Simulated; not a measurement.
# Optical absorption of Sb₂S₃ by LDA, r²SCAN and PBEsol

Stibnite (Sb₂S₃), space group Pnma (No. 62), a = 11.311 Å, b = 3.839 Å and c = 11.223 Å. The same cell was run with LDA, r²SCAN and PBEsol on 2 × 6 × 2 k-points with the bands interpolated in between, for independent particles. The plot shows ε₂ for a field along the crystal's 11.22 Å period.

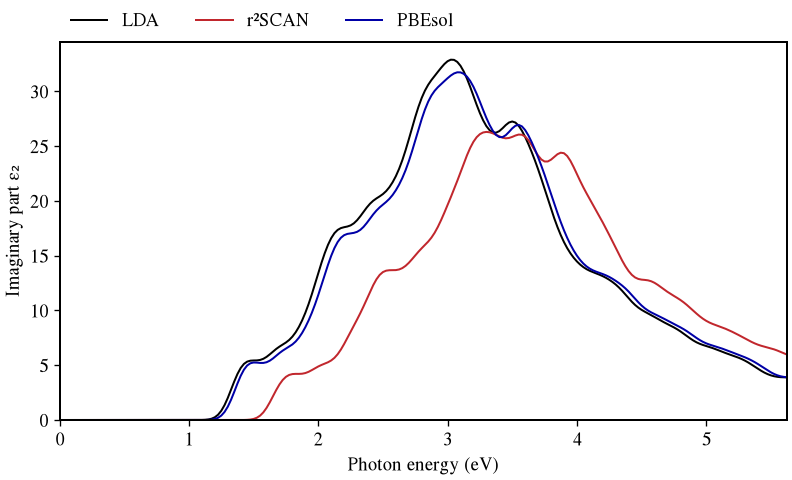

```
functional  smallest vertical gap (eV)  ε∞, field along the crystal's 11.22 Å period
       LDA                        1.28                                         16.84
    r²SCAN                        1.57                                         13.53
    PBEsol                        1.32                                         16.40
```

r²SCAN opens the widest vertical gap, 1.57 eV, 0.29 eV more than LDA, and has the lowest ε∞. Local fields are left out. These functionals as a rule give too small a gap, while the missing spin–orbit coupling, sizeable for Sb, as a rule widens it.

Values given without a source come from calculations.

Wall times of the underlying runs (SCF, optical response and bands, Sb2S3, 20 atoms, k-mesh 2×5×2, dense mesh 2×6×2), all on 8 threads of Arm Neoverse V1, shared host:

| level | cutoff | wall time |
| --- | --- | --- |
| PBEsol | 420 eV | 3.7 min |
| LDA | 420 eV | 4.2 min |
| r2SCAN | 500 eV | 6.2 min |
